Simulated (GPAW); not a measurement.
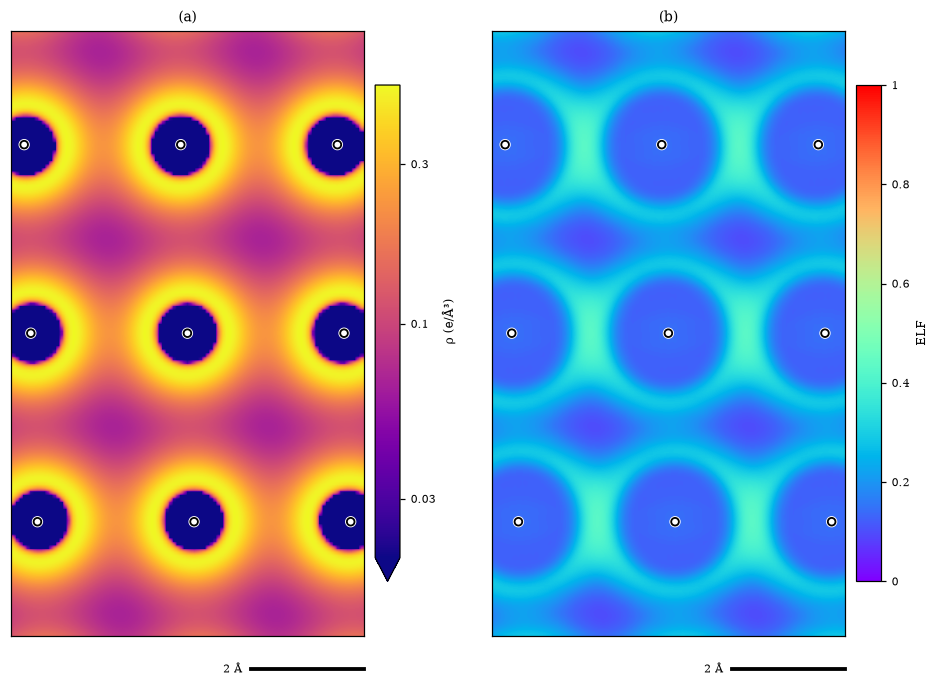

The picture shows: Ga. (a) valence charge density (pseudo); (b) electron localisation function on the (010) plane of the conventional cell. Circles mark the nuclei in the plane (Ga).

Space group C2/c; computed pressure about 2 GPa in this cell.

Method: Kohn-Sham DFT of a periodic cell, PBE, GPAW PAW data sets (gpaw-data 1.2.1) (GPAW 26.7.0).

In a PAW calculation such maps are meaningful between the atoms, not at the nuclei.

Input

```
from ase import Atoms
from ase.dft.bandgap import bandgap
from ase.io import write
from ase.units import Bohr, GPa
from gpaw import GPAW, PW
from gpaw.elf import elf_from_dft_calculation

atoms = Atoms(['Ga', 'Ga'],
              cell=[[1.383, -4.0265, 0.0],
                    [1.383, 4.0265, 0.0],
                    [-0.1174474948, 0.0, 3.3299294416]],
              scaled_positions=[[0.131, 0.869, 0.75],
                                [0.869, 0.131, 0.25]],
              pbc=True)

calc = GPAW(mode=PW(600),
            xc='PBE',
            kpts={'size': (10, 10, 8), 'gamma': True},
            occupations={'name': 'fermi-dirac', 'width': 0.05},
            nbands=10,
            convergence={'density': 1e-05, 'energy': 1e-05},
            maxiter=150,
            txt='gpaw.txt')
atoms.calc = calc
energy = atoms.get_potential_energy()
forces = atoms.get_forces()
stress = atoms.get_stress()
calc.write('gs.gpw')
write('result.traj', atoms)
print(f'Energy: {energy:.6f} eV')
print('Forces (eV/A):')
print(forces.round(4))
print('Stress (GPa):', (stress / GPa).round(3))
print('Fermi level:', round(calc.get_fermi_level(), 4), 'eV')
print(f'Gap: {bandgap(calc)[0]:.4f} eV, direct: {bandgap(calc, direct=True)[0]:.4f} eV')

# fields on the real-space grid
write('density.cube', atoms, data=calc.get_pseudo_density() * Bohr**3)
write('potential.cube', atoms, data=calc.get_electrostatic_potential())
write('elf.cube', atoms, data=elf_from_dft_calculation(calc).data)
```

Command:

```sh
OMP_NUM_THREADS=1 python run.py
```

Below, planes, directions and counts refer to the conventional cell (a = 2.77 Å, b = 8.05 Å, c = 3.33 Å, α = 90.00°, β = 92.02°, γ = 90.00°).

**Interpret the plot.**

Atoms in the plane: Ga.
Ga–Ga (2.77 Å): ρ is about 0.23 e/Å³ halfway; the ELF is about 0.45 at the midpoint.
Between the atoms the lowest density in this plane is 0.07 e/Å³.

Time and hardware: the PBE single point behind this (2 atoms in its input) took 77 s of wall time on one thread of Arm Neoverse V1. The host was shared, so the time is rough.
